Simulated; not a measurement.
# BAs and AlAs: how the bands change down the column

BAs and AlAs in one structure type (F4̄3m), both from an LDA calculation by the program. They differ in one element alone, B and Al, which stand in one column of the periodic table. Each panel has its zero at its own valence-band top.

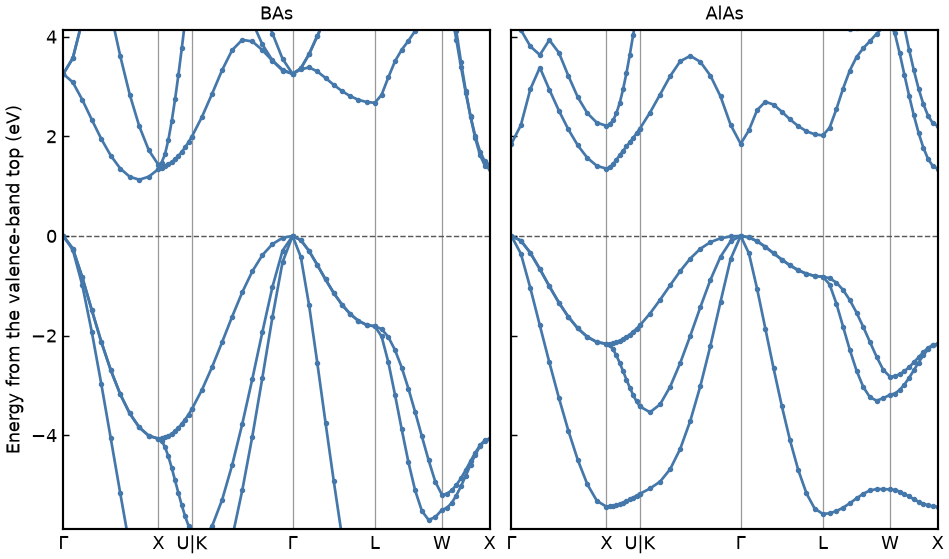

| compound | a (Å) | gap on the path (eV) | kind | valence top | conduction bottom |
| --- | --- | --- | --- | --- | --- |
| BAs | 4.78 | 1.13 | indirect | Γ | between X and Γ (about 20 % of the way from X) |
| AlAs | 5.66 | 1.35 | indirect | Γ | X |

From BAs to AlAs the gap rises, from 1.13 to 1.35 eV. Both gaps are indirect on this path. Spin–orbit coupling is left out, which matters most for the heaviest of them.

Run times and hardware (SCF and bands, LDA, 2 atoms, k-mesh 8×8×8, cutoff 420 eV), all on 12 threads of Arm Neoverse V2, shared host:

| formula | wall time |
| --- | --- |
| BAs | 1.2 s |
| AlAs | 1.6 s |
